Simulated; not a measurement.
## ScCd: elastic-constant calculation

- system: ScCd (2 atoms in the cell)
- method: DFT, LDA, PAW with the program's default frozen-core files, scalar-relativistic; elastic constants from stresses of strained cells, no spin polarisation

The structure derives from a Materials Project entry. It belongs to a series of runs on one base structure; here: ions clamped, PAW files.

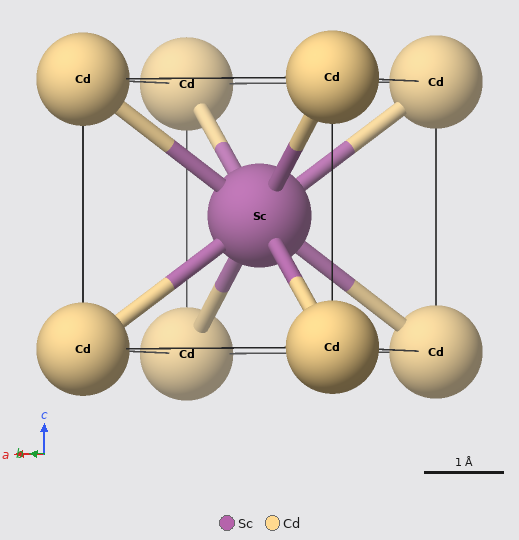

Figure 1. The structure as given in the input (ball-and-stick view of the cell of the calculation, seen at an oblique angle). An atom can appear more than once, as a periodic image.

## Input file
```yaml
crystal:
  lattice:
    - [3.43838592268, 0.0, 0.0]
    - [0.0, 3.43838592268, 0.0]
    - [0.0, 0.0, 3.43838592268]
  atoms:
    - { symbol: Sc, position: [0.5, 0.5, 0.5] }
    - { symbol: Cd, position: [0.0, 0.0, 0.0] }
kpoints:
  mp_grid: { grid: [14, 14, 14] }
scf:
  occupations: { method: fermi_dirac, width: 0.1 }
hamiltonian:
  xc: lda
  pseudopotentials: { kind: paw }
elastic:
  mode: clamped_ion
  stencil: two_point
  amplitude: 0.005
```

Machine: 1 thread of Arm Neoverse V2, 24 GiB of memory available, shared host.

Launch command:
```bash
dft run input.yaml --threads 1 --pin off --max-ram 2560MiB --backend cpu --events-out ev --progress --plain --runs-dir out
```

## What the program printed
```
Engine: dft, aarch64-unknown-linux-gnu
Pseudopotentials: kind: paw
Pseudopotential: Sc, paw, valence charge 11, recommended cutoff 420 eV (normal), Sc.paw
Pseudopotential: Cd, paw, valence charge 20, recommended cutoff 420 eV (normal), Cd.paw
Functional definition: SPW92
  exchange = slater_x
  correlation = pw_c
Crystal: 2 atoms, lattice volume = 40.650 Å³
Basis set: ecut = 420 eV, 799 PW (Γ)
Bands: 20, of which v1, the nominal top of the filled ones, is band 16 counted from 1 (15 counted from 0)
Symmetry: 48 space group operations
Space group: Pm-3m (ITA 221), of the structure as read, at distance tolerance 3.4e-5 Å
k-points: 120 of 2744
Non-local potential: Sc, projectors of the file, l = 0: 3, l = 1: 2, l = 2: 3, l = 3: 1
Non-local potential: Cd, projectors of the file, l = 0: 3, l = 1: 2, l = 2: 2, l = 3: 1
PAW form: soft (Blöchl's): semilocal exchange-correlation on the pseudo side does not see the compensation charge
PAW frozen core: Sc, regenerated for the run's functional, and the local potential with it (the file was generated under x = pbe(κ = 0.804, μ = 0.2195149727645171), c = pbe(β = 0.06672455060314922))
PAW frozen core: Cd, regenerated for the run's functional, and the local potential with it (the file was generated under x = pbe(κ = 0.804, μ = 0.2195149727645171), c = pbe(β = 0.06672455060314922))
PAW one-centre angular grid: Sc, 590 points (default); XC on 64 Gauss nodes
PAW one-centre angular grid: Cd, 590 points (default); XC on 64 Gauss nodes
Initial density: superposition of atomic densities (neutral atoms: chi_scale 0, normalization atom), corrected by the library's trained network
Initial wavefunctions: pseudopotential atomic-orbital guess
Functional: x = slater, c = lda
SCF iter   1: F=—  HF=-10207.653001 eV  |F-HF|=—  |Δ(HF+E_count)|=         —  Δρ=8.62e-3  dr2=1.96e-2  ethr=1.77e-3  ⟨swp⟩=3.9  Hψ=9115  notcnv=0
preconditioner: auto → Kerker (q_TF=auto, 2.608 Å⁻¹)  [metal: Δε(μ)=0.022 eV  Ē_g=8.592 eV  σ=0.100 eV  W_gap=0.05  n_scr=18 (ndim 8)  ℏωp=22.6 eV  f_vac=0.000  D(μ)=2.07/eV (n_scr^D=18)]
SCF iter   2: F=—  HF=-10207.647699 eV  |F-HF|=—  |Δ(HF+E_count)|=   5.30e-3  Δρ=3.13e-3  dr2=1.94e-3  ethr=6.33e-5  ⟨swp⟩=2.1  Hψ=4303  notcnv=0
SCF iter   3: F=—  HF=-10207.647403 eV  |F-HF|=—  |Δ(HF+E_count)|=   2.95e-4  Δρ=1.06e-3  dr2=1.48e-4  ethr=6.25e-6  ⟨swp⟩=2.1  Hψ=3322  notcnv=0
SCF iter   4: F=—  HF=-10207.647439 eV  |F-HF|=—  |Δ(HF+E_count)|=   3.56e-5  Δρ=1.88e-4  dr2=9.88e-6  ethr=4.77e-7  ⟨swp⟩=2.1  Hψ=3129  notcnv=0
SCF iter   5: F=—  HF=-10207.647419 eV  |F-HF|=—  |Δ(HF+E_count)|=   2.05e-5  Δρ=5.22e-5  dr2=1.42e-6  ethr=3.19e-8  ⟨swp⟩=2.0  Hψ=3906  notcnv=0
SCF iter   6: F=—  HF=-10207.647437 eV  |F-HF|=—  |Δ(HF+E_count)|=   1.89e-5  Δρ=1.20e-5  dr2=4.64e-8  ethr=4.57e-9  ⟨swp⟩=2.0  Hψ=2734  notcnv=0
SCF iter   7: F=—  HF=-10207.647437 eV  |F-HF|=—  |Δ(HF+E_count)|=   1.01e-8  Δρ=2.06e-6  dr2=1.59e-9  ethr=1.50e-10  ⟨swp⟩=2.0  Hψ=3785  notcnv=0
SCF iter   8: F=—  HF=-10207.647437 eV  |F-HF|=—  |Δ(HF+E_count)|=  5.09e-11  Δρ=2.77e-7  dr2=2.59e-11  ethr=5.14e-12  ⟨swp⟩=2.0  Hψ=2744  notcnv=0
SCF iter   9: F=—  HF=-10207.647437 eV  |F-HF|=—  |Δ(HF+E_count)|=  1.82e-12  Δρ=4.14e-8  dr2=6.36e-13  ethr=8.37e-14 (applied; sched 1.00e-12)  ⟨swp⟩=2.9  Hψ=3885  notcnv=0
SCF iter  10: F=-10207.647437 eV  HF=-10207.647437 eV  |F-HF|=1.82e-12  |Δ(HF+E_count)|=    0.00e0  Δρ=8.85e-9  dr2=3.29e-14  ethr=1.00e-12  ⟨swp⟩=3.6  Hψ=6829  notcnv=0
SCF 1 converged in 10 iterations: F = -10207.647437 eV  dr2 = 3.29e-14
  greatest PAW one-centre occupation: 1.000 electrons in one spin orbital (limit 2), on the Cd atom at site 1 (counted from 0), in its partial waves of l = 0
Crystal: 2 atoms, lattice volume = 40.447 Å³
Basis set: ecut = 420 eV, 759 PW (Γ)
Symmetry: 16 space group operations
k-points: 288 of 2744
Initial density: handed on by an earlier stage of this run
Initial wavefunctions: those handed on with the density
iter 1 solved again at ethr=6.73e-7 eV; its pass at ethr=3.10e-3 eV (dr2=2.09e-4 eV) is discarded
SCF iter   1: F=—  HF=-10207.647219 eV  |F-HF|=—  |Δ(HF+E_count)|=         —  Δρ=5.80e-4  dr2=2.26e-4  ethr=6.73e-7  ⟨swp⟩=2.1  Hψ=28814  notcnv=0
preconditioner: auto → Kerker (q_TF=auto, 2.610 Å⁻¹)  [metal: Δε(μ)=0.002 eV  Ē_g=8.646 eV  σ=0.100 eV  W_gap=0.01  n_scr=18 (ndim 8)  ℏωp=22.6 eV  f_vac=0.000  D(μ)=2.13/eV (n_scr^D=18)]
SCF iter   2: F=—  HF=-10207.647169 eV  |F-HF|=—  |Δ(HF+E_count)|=   4.93e-5  Δρ=2.44e-4  dr2=4.64e-5  ethr=6.73e-7  ⟨swp⟩=2.1  Hψ=7611  notcnv=0
SCF iter   3: F=—  HF=-10207.647153 eV  |F-HF|=—  |Δ(HF+E_count)|=   1.64e-5  Δρ=9.61e-5  dr2=7.09e-6  ethr=1.50e-7  ⟨swp⟩=2.0  Hψ=6867  notcnv=0
SCF iter   4: F=—  HF=-10207.647142 eV  |F-HF|=—  |Δ(HF+E_count)|=   1.11e-5  Δρ=2.61e-5  dr2=2.96e-7  ethr=2.29e-8  ⟨swp⟩=2.0  Hψ=7893  notcnv=0
SCF iter   5: F=—  HF=-10207.647158 eV  |F-HF|=—  |Δ(HF+E_count)|=   1.63e-5  Δρ=7.03e-6  dr2=1.61e-8  ethr=9.54e-10  ⟨swp⟩=2.0  Hψ=7951  notcnv=0
SCF iter   6: F=—  HF=-10207.647158 eV  |F-HF|=—  |Δ(HF+E_count)|=   3.49e-9  Δρ=1.35e-6  dr2=8.08e-10  ethr=5.20e-11  ⟨swp⟩=2.0  Hψ=9902  notcnv=0
SCF iter   7: F=—  HF=-10207.647158 eV  |F-HF|=—  |Δ(HF+E_count)|=  2.04e-10  Δρ=4.73e-7  dr2=9.76e-11  ethr=2.61e-12  ⟨swp⟩=2.0  Hψ=9248  notcnv=0
SCF iter   8: F=—  HF=-10207.647158 eV  |F-HF|=—  |Δ(HF+E_count)|=  1.46e-11  Δρ=9.19e-8  dr2=3.45e-12  ethr=3.15e-13 (applied; sched 1.00e-12)  ⟨swp⟩=2.0  Hψ=8943  notcnv=0
SCF iter   9: F=—  HF=-10207.647158 eV  |F-HF|=—  |Δ(HF+E_count)|=  1.82e-12  Δρ=2.29e-8  dr2=1.68e-13  ethr=1.11e-14 (applied; sched 1.00e-12)  ⟨swp⟩=2.0  Hψ=7848  notcnv=0
SCF iter  10: F=-10207.647158 eV  HF=-10207.647158 eV  |F-HF|=1.82e-12  |Δ(HF+E_count)|=  1.82e-12  Δρ=5.41e-9  dr2=1.03e-14  ethr=1.00e-12  ⟨swp⟩=3.2  Hψ=16088  notcnv=0
SCF 2 converged in 10 iterations: F = -10207.647158 eV  dr2 = 1.03e-14
Crystal: 2 atoms, lattice volume = 40.854 Å³
iter 1 solved again at ethr=1.80e-10 eV; its pass at ethr=3.10e-3 eV (dr2=5.59e-8 eV) is discarded
SCF iter   1: F=—  HF=-10207.647069 eV  |F-HF|=—  |Δ(HF+E_count)|=         —  Δρ=1.17e-5  dr2=5.76e-8  ethr=1.80e-10  ⟨swp⟩=2.0  Hψ=28114  notcnv=0
preconditioner: auto → Kerker (q_TF=auto, 2.606 Å⁻¹)  [metal: Δε(μ)=0.013 eV  Ē_g=8.620 eV  σ=0.100 eV  W_gap=0.03  n_scr=18 (ndim 8)  ℏωp=22.5 eV  f_vac=0.000  D(μ)=2.12/eV (n_scr^D=18)]
SCF iter   2: F=—  HF=-10207.647069 eV  |F-HF|=—  |Δ(HF+E_count)|=   2.00e-9  Δρ=5.68e-6  dr2=1.38e-8  ethr=1.80e-10  ⟨swp⟩=1.9  Hψ=6587  notcnv=0
SCF iter   3: F=—  HF=-10207.647069 eV  |F-HF|=—  |Δ(HF+E_count)|=  5.20e-10  Δρ=1.46e-6  dr2=1.69e-9  ethr=4.44e-11  ⟨swp⟩=2.0  Hψ=6415  notcnv=0
SCF iter   4: F=—  HF=-10207.647069 eV  |F-HF|=—  |Δ(HF+E_count)|=  5.11e-10  Δρ=5.15e-7  dr2=9.32e-11  ethr=5.44e-12  ⟨swp⟩=2.1  Hψ=7680  notcnv=0
SCF iter   5: F=—  HF=-10207.647069 eV  |F-HF|=—  |Δ(HF+E_count)|=  1.46e-11  Δρ=1.41e-7  dr2=7.29e-12  ethr=3.01e-13 (applied; sched 1.00e-12)  ⟨swp⟩=2.0  Hψ=8168  notcnv=0
SCF iter   6: F=—  HF=-10207.647069 eV  |F-HF|=—  |Δ(HF+E_count)|=    0.00e0  Δρ=4.29e-8  dr2=6.76e-13  ethr=2.35e-14 (applied; sched 1.00e-12)  ⟨swp⟩=2.1  Hψ=9661  notcnv=0
SCF iter   7: F=-10207.647069 eV  HF=-10207.647069 eV  |F-HF|=3.64e-12  |Δ(HF+E_count)|=  1.82e-12  Δρ=7.79e-9  dr2=3.05e-14  ethr=1.00e-12  ⟨swp⟩=4.0  Hψ=16802  notcnv=0
SCF 3 converged in 7 iterations: F = -10207.647069 eV  dr2 = 3.05e-14
Basis set: ecut = 420 eV, 775 PW (Γ)
Symmetry: 8 space group operations
k-points: 456 of 2744
iter 1 solved again at ethr=6.23e-8 eV; its pass at ethr=3.10e-3 eV (dr2=1.93e-5 eV) is discarded
SCF iter   1: F=—  HF=-10207.647215 eV  |F-HF|=—  |Δ(HF+E_count)|=         —  Δρ=1.71e-4  dr2=6.69e-6  ethr=6.23e-8  ⟨swp⟩=2.0  Hψ=45265  notcnv=0
preconditioner: auto → Kerker (q_TF=auto, 2.608 Å⁻¹)  [metal: Δε(μ)=0.013 eV  Ē_g=8.641 eV  σ=0.100 eV  W_gap=0.03  n_scr=18 (ndim 8)  ℏωp=22.6 eV  f_vac=0.000  D(μ)=2.12/eV (n_scr^D=18)]
SCF iter   2: F=—  HF=-10207.647220 eV  |F-HF|=—  |Δ(HF+E_count)|=   4.20e-6  Δρ=1.03e-4  dr2=2.69e-6  ethr=2.16e-8  ⟨swp⟩=1.0  Hψ=9120  notcnv=0
SCF iter   3: F=—  HF=-10207.647228 eV  |F-HF|=—  |Δ(HF+E_count)|=   7.88e-6  Δρ=1.21e-5  dr2=5.45e-8  ethr=8.68e-9  ⟨swp⟩=1.3  Hψ=9291  notcnv=0
SCF iter   4: F=—  HF=-10207.647228 eV  |F-HF|=—  |Δ(HF+E_count)|=   1.20e-8  Δρ=2.35e-6  dr2=1.71e-9  ethr=1.76e-10  ⟨swp⟩=2.1  Hψ=13230  notcnv=0
SCF iter   5: F=—  HF=-10207.647228 eV  |F-HF|=—  |Δ(HF+E_count)|=  3.11e-10  Δρ=6.36e-7  dr2=1.15e-10  ethr=5.52e-12  ⟨swp⟩=2.2  Hψ=14059  notcnv=0
SCF iter   6: F=—  HF=-10207.647228 eV  |F-HF|=—  |Δ(HF+E_count)|=  2.00e-11  Δρ=1.50e-7  dr2=5.04e-12  ethr=3.71e-13 (applied; sched 1.00e-12)  ⟨swp⟩=2.0  Hψ=14792  notcnv=0
SCF iter   7: F=—  HF=-10207.647228 eV  |F-HF|=—  |Δ(HF+E_count)|=    0.00e0  Δρ=2.81e-8  dr2=1.46e-13  ethr=1.63e-14 (applied; sched 1.00e-12)  ⟨swp⟩=2.0  Hψ=14115  notcnv=0
SCF iter   8: F=-10207.647228 eV  HF=-10207.647228 eV  |F-HF|=1.82e-12  |Δ(HF+E_count)|=    0.00e0  Δρ=9.13e-9  dr2=2.12e-14  ethr=1.00e-12  ⟨swp⟩=3.4  Hψ=25635  notcnv=0
SCF 4 converged in 8 iterations: F = -10207.647228 eV  dr2 = 2.12e-14
iter 1 solved again at ethr=8.16e-11 eV; its pass at ethr=3.10e-3 eV (dr2=2.53e-8 eV) is discarded
SCF iter   1: F=—  HF=-10207.647228 eV  |F-HF|=—  |Δ(HF+E_count)|=         —  Δρ=9.37e-6  dr2=2.57e-8  ethr=8.16e-11  ⟨swp⟩=2.1  Hψ=44408  notcnv=0
preconditioner: auto → Kerker (q_TF=auto, 2.608 Å⁻¹)  [metal: Δε(μ)=0.012 eV  Ē_g=8.641 eV  σ=0.100 eV  W_gap=0.03  n_scr=18 (ndim 8)  ℏωp=22.6 eV  f_vac=0.000  D(μ)=2.12/eV (n_scr^D=18)]
SCF iter   2: F=—  HF=-10207.647228 eV  |F-HF|=—  |Δ(HF+E_count)|=   2.98e-9  Δρ=4.90e-6  dr2=7.57e-9  ethr=8.16e-11  ⟨swp⟩=1.5  Hψ=9471  notcnv=0
SCF iter   3: F=—  HF=-10207.647228 eV  |F-HF|=—  |Δ(HF+E_count)|=  8.64e-10  Δρ=1.09e-6  dr2=6.33e-10  ethr=2.44e-11  ⟨swp⟩=1.5  Hψ=9560  notcnv=0
SCF iter   4: F=—  HF=-10207.647228 eV  |F-HF|=—  |Δ(HF+E_count)|=  1.38e-10  Δρ=3.68e-7  dr2=3.85e-11  ethr=2.04e-12  ⟨swp⟩=2.6  Hψ=14115  notcnv=0
SCF iter   5: F=—  HF=-10207.647228 eV  |F-HF|=—  |Δ(HF+E_count)|=  1.82e-12  Δρ=8.55e-8  dr2=1.51e-12  ethr=1.24e-13 (applied; sched 1.00e-12)  ⟨swp⟩=2.3  Hψ=14155  notcnv=0
SCF iter   6: F=-10207.647228 eV  HF=-10207.647228 eV  |F-HF|=1.82e-12  |Δ(HF+E_count)|=  1.82e-12  Δρ=1.97e-8  dr2=9.71e-14  ethr=1.00e-12  ⟨swp⟩=2.1  Hψ=33696  notcnv=0
SCF 5 converged in 6 iterations: F = -10207.647228 eV  dr2 = 9.71e-14
SCF converged after 10 iterations
Free energy (F): -10207.647437 eV
Harris-Foulkes:  -10207.647437 eV  (|F-HF|=1.82e-12)
Internal energy: -10207.578771 eV  (E = F + TS)
E sigma→0 (E₀):  -10207.613104 eV
Entropy (-TS):   -0.068666 eV (-34.333 meV/atom)
Fermi energy:    13.398249 eV
--- Per-component energies (eV) ---
  E_band       = -537.599387
  E_kinetic    = 767.676928
  E_local      = -3839.137604  (includes V_loc(G=0)·N_el)
  E_nonlocal   = 124.084851
  E_hartree    = 1707.950255
  E_xc         = -280.938687
  E_vxc        = -352.945456  (∫ρ·V_xc dr)
  E_paw        = -4854.080335  (= ΣΔE_a)
  E_vpaw       = -653.178643  (= ΣTr[D̂ρ^β])
  E_aug_tail   = 0.000023  (compensation charges beyond the density's cutoff)
  E_ewald      = -3834.205693
  E_core_change = 1.071492  (= ΣΔE_core)
  E_smearing   = -0.068666  (= −TS)
  E_closure    = -0.000000  (closes the sum)
  Σ components = -10207.647437   (vs F -10207.647437, Δ=0.00e0)
--- Forces (eV/Å), atoms counted from 1 ---
  atom   1  Sc     0.00000000     0.00000000    -0.00000000
  atom   2  Cd    -0.00000000     0.00000000     0.00000000
  max |Σ_I F_I| component: 6.42e-29 eV/Å
--- Stress (GPa, compression-positive) ---
       -0.037665       0.000000       0.000000
       -0.000000      -0.037665       0.000000
        0.000000       0.000000      -0.037665
  P = ⅓ Tr σ = -0.0377 GPa (-0.377 kbar)
--- Band table (eV; the first three rows and the last of 120) ---
  k-point 0: bands = ["-89.0872", "-50.2011", "-50.2011", "-50.2011", "-35.8616", "-14.7142", "-14.7142", "-14.7142", "4.4011", "4.4011", "4.9253", "4.9253", "4.9253", "5.7485", "13.5892", "13.5892", "16.0514", "16.0514", "16.0514", "18.6414"]
  k-point 1: bands = ["-89.0872", "-50.2013", "-50.2011", "-50.2011", "-35.8610", "-14.7215", "-14.7137", "-14.7137", "4.4067", "4.4233", "4.9185", "4.9185", "4.9277", "5.8245", "13.5644", "13.5869", "15.9005", "15.9005", "16.0457", "18.2848"]
  k-point 2: bands = ["-89.0872", "-50.2021", "-50.2010", "-50.2010", "-35.8594", "-14.7420", "-14.7122", "-14.7122", "4.4224", "4.4838", "4.8992", "4.8992", "4.9341", "6.0538", "13.4390", "13.5803", "15.5621", "15.5621", "16.0296", "17.5470"]
  k-point 119: bands = ["-89.0867", "-50.2055", "-50.2055", "-50.2055", "-35.8280", "-14.8251", "-14.8251", "-14.8251", "4.5520", "4.5520", "4.5520", "5.2659", "5.2659", "11.7444", "11.7444", "11.7444", "14.8103", "16.7152", "16.7152", "18.4266"]
--- Elastic constants: 2 strain directions × 2 members + reference (group order 48) ---
  dense FFT box of the reference and of every strained cell: 24×24×24
  strains applied: 11, 23; error gains: componentwise 1.00 (the most a stress slope's error grows in a printed constant), spectral 1.73 (1 for all six strains in a standard setting)
  C = ∂σ_k/∂η_j (tension-positive GPa; Voigt order 11 22 33 23 13 12):
       101.917     74.311     74.311     -0.000     -0.000     -0.000
        74.311    101.917     74.311     -0.000     -0.000     -0.000
        74.311     74.311    101.917     -0.000     -0.000     -0.000
         0.000      0.000     -0.000     66.141      0.000     -0.000
         0.000      0.000     -0.000     -0.000     66.141     -0.000
        -0.000     -0.000      0.000      0.000      0.000     66.141
  reference stress σ⁰ (GPa):      0.038      0.038      0.038     -0.000     -0.000      0.000
  C* (energy form; C + prestress term) asymmetry max|C*_kj − C*_jk| = 2.842e-14 GPa — a small one proves nothing (zero by symmetry where the batch's group is 432, −43m or m−3m); a large one is finite-difference/SCF noise where every solve meets its electron count
  moduli (Voigt/Reuss/Hill, GPa): K = 83.51/83.51/83.51   G = 45.21/26.28/35.74   E = 93.84   ν = 0.313
  mechanically stable: yes (min eigenvalue of sym C = 27.61 GPa)
  strain η (Voigt 11):  stress-route row diagonal C_11 = 101.92 GPa, energy-path curvature d²(F+E_count+ΔE)/dδ²/Ω₀ = 101.91 GPa
         δ    σ_11 (GPa)             F (eV)   n_scf  n_hpsi   n_pw
    -5.000e-3      -0.4798      -10207.6471582      10  115187    824
     5.000e-3       0.5393      -10207.6470693       7   87451    840
  strain η (Voigt 23):  stress-route row diagonal C_44 = 66.14 GPa, energy-path curvature d²(F+E_count+ΔE)/dδ²/Ω₀ = 66.13 GPa
         δ    σ_23 (GPa)             F (eV)   n_scf  n_hpsi   n_pw
    -5.000e-3      -0.3307      -10207.6472276       8  151871    840
     5.000e-3       0.3307      -10207.6472276       6  131771    840
```

## File elastic.tsv
```
# convention: tension-positive GPa; Voigt order 11 22 33 23 13 12; engineering shear strains; stresses and constants hold the Pulay correction, whose part of sigma0, of c and of each member's stress the lines and columns named pulay_correction_..._gpa give (of
# sigma0_gpa = 3.7665230481e-2 3.7665230481e-2 3.7665230481e-2 -0.0000000000e0 -0.0000000000e0 2.3161111831e-17
# pulay_correction_sigma0_gpa = -1.7395489264e-2 -1.7395489264e-2 -1.7395489264e-2 -0.0000000000e0 -2.8272841590e-21 -2.8272841590e-21
# c_energy_asymmetry_gpa = 2.8421709430e-14
# group_order = 48
# error_gain_componentwise = 1.0000000000e0	error_gain_spectral = 1.7320508076e0
# k_voigt_gpa = 8.3513190947e1	k_reuss_gpa = 8.3513190947e1	k_hill_gpa = 8.3513190947e1
# g_voigt_gpa = 4.5205991149e1	g_reuss_gpa = 2.6280844621e1	g_hill_gpa = 3.5743417885e1
# youngs_gpa = 9.3842186985e1	poisson = 3.1271983120e-1
# min_eigenvalue_gpa = 2.7606164605e1	stable = true
# k	c_k1_gpa	c_k2_gpa	c_k3_gpa	c_k4_gpa	c_k5_gpa	c_k6_gpa	c_energy_k1_gpa	c_energy_k2_gpa	c_energy_k3_gpa	c_energy_k4_gpa	c_energy_k5_gpa	c_energy_k6_gpa	pulay_correction_c_k1_gpa	pulay_correction_c_k2_gpa	pulay_correction_c_k3_gpa	pulay_correction_c_k4_gpa	pu
```

## Results in brief

- outcome: converged
- space group (tolerance 0.01 Å): Pm-3m (221)
- electrons treated: 31
- free energy: −10207.6474 eV
- Fermi energy: 13.398 eV
- pressure: −0.04 GPa
- largest force (length of the vector): under 0.001 eV/Å
- wall time: 50 s
- peak memory: 0.58 GiB
